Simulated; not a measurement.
**W6S15: single-point calculation**

The run: single-point calculation of W6S15. Method and program: RKS r2SCANh/def2-TZVP.

Some settings of this run were made unusual or wrong on purpose. The geometry was changed on purpose from one at this level: PBE-D4/def2-SVP.

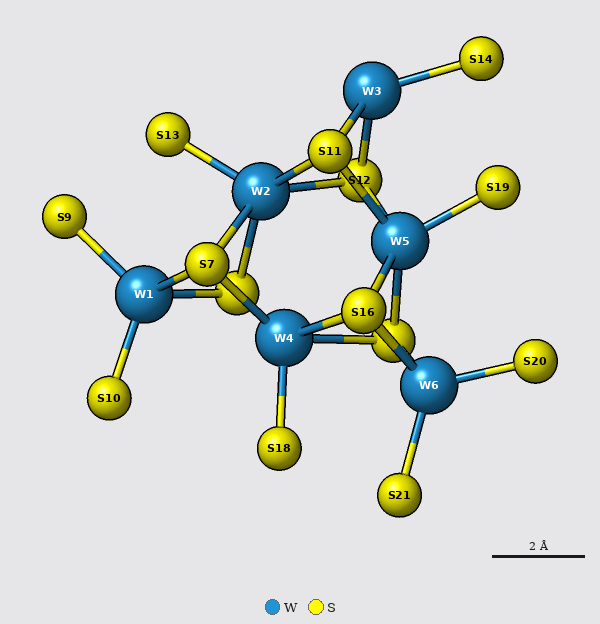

The structure (ball-and-stick view, seen at a tilt; atoms are numbered from 1 in the order of the input). Sticks mark near contacts.

**Outcome**

| quantity | value |
| --- | --- |
| outcome | converged |
| total energy | −120659.7205 eV |
| SCF solution under orbital rotations | stable |
| hardware | 2 CPU threads and a GPU, shared host |
| wall time | 22 s (CPU time 25 s) |
| peak memory | 1.3 GiB |

**What went wrong**

A setting was made wrong on purpose: two atoms are placed far too close. The program still converged; that alone doesn't make its numbers results for the intended system.

**Input**
```yaml
crystal:
  periodic: [false, false, false]
  atoms:
    - {symbol: W, position_ang: [-3.402334, -1.837202, 0.000823]}
    - {symbol: W, position_ang: [-1.592188, 1.055142, 0.002187]}
    - {symbol: W, position_ang: [0.110080, 3.865044, 0.003559]}
    - {symbol: W, position_ang: [-0.117660, -1.906578, -0.001712]}
    - {symbol: W, position_ang: [1.709854, 0.851225, -0.000483]}
    - {symbol: W, position_ang: [3.292105, -2.027810, -0.004377]}
    - {symbol: S, position_ang: [-1.841505, -1.029625, 1.952904]}
    - {symbol: S, position_ang: [-1.844438, -1.025955, -1.952090]}
    - {symbol: S, position_ang: [-5.622592, -0.672008, 0.003600]}
    - {symbol: S, position_ang: [-3.456489, -4.244922, -0.001416]}
    - {symbol: S, position_ang: [0.032904, 2.108133, 1.954474]}
    - {symbol: S, position_ang: [0.029982, 2.111817, -1.950550]}
    - {symbol: S, position_ang: [-3.956809, 1.692769, 0.004556]}
    - {symbol: S, position_ang: [2.229830, 5.204714, 0.003233]}
    - {symbol: S, position_ang: [1.812950, -1.034110, 1.950173]}
    - {symbol: S, position_ang: [1.812950, -1.084110, 1.950173]}
    - {symbol: S, position_ang: [1.810025, -1.080435, -1.954937]}
    - {symbol: S, position_ang: [0.512677, -4.273227, -0.004415]}
    - {symbol: S, position_ang: [3.444255, 2.580498, -0.000140]}
    - {symbol: S, position_ang: [5.404154, -0.870502, -0.004864]}
    - {symbol: S, position_ang: [3.392849, -4.533298, -0.006808]}
basis:
  gaussian: {orbitals: def2-TZVP, fitting: {mean_field: def2-universal-jkfit}}
hamiltonian: {xc: {name: r2SCANh}, pseudopotentials: {relativity: none}}
scf: {omitted_lower_state_checks: [starts]}
```

Run as:
```bash
dft run in.yaml --threads 2 --pin off --events-out ev --progress --plain --max-ram 22528MiB --backend cuda --devices 0, --max-vram 18GiB
```

**The program's output**
```
Functional definition: r2SCANh
  name "r2SCANh"
  cite "Bursch, Neugebauer, Ehlert & Grimme, J. Chem. Phys. 156, 134105 (2022) doi:10.1063/5.0086040"
  cite "Furness, Kaplan, Ning, Perdew & Sun, J. Phys. Chem. Lett. 11, 8208 (2020) doi:10.1021/acs.jpclett.0c02405"
  cite "Furness, Kaplan, Ning, Perdew & Sun, J. Phys. Chem. Lett. 11, 9248 (2020) doi:10.1021/acs.jpclett.0c03077"
  parent r2scan
  parameter a = 0.1
  parameter k0 = 0.174
  parameter k1 = 0.065
  parameter a1 = 4.9479
  exchange = (1 - a)*r2scan_x(k0 = k0, k1 = k1, a1 = a1) + a*exact_x
  correlation = r2scan_c
these checks for a lower state are left out or cut short: starts
3282 factors; integrals over basis functions are off by at most 2.7e-1 eV
mean field evaluation 1: about -120418.4759 eV, gradient 3.4e2 eV
mean field evaluation 2: about -115285.9464 eV, gradient 1.2e3 eV
mean field evaluation 4: about -117134.4697 eV, gradient 8.5e2 eV
mean field evaluation 8: about -120650.9122 eV, gradient 3.0e1 eV
mean field evaluation 16: about -120659.7182 eV, gradient 4.4e0 eV
mean field -120659.72051986 eV, -4434.1629430087 hartree, gradient 2.7e-5 eV, S^2 0.000000; 0 other end points of the search recorded, 0 dependent functions left out
reference -120659.72054273 eV, -4434.1629438493 hartree; 162, 162 occupied and 633, 633 virtual orbitals, 3282 factors
Total energy: -120659.72054273 eV, -4434.1629438493 hartree
Checks for a lower state left out: starts
```

Hardware: one NVIDIA H100 GPU, with 2 threads of AMD EPYC 7R13. The machine and GPU were shared, and the program was a development build.
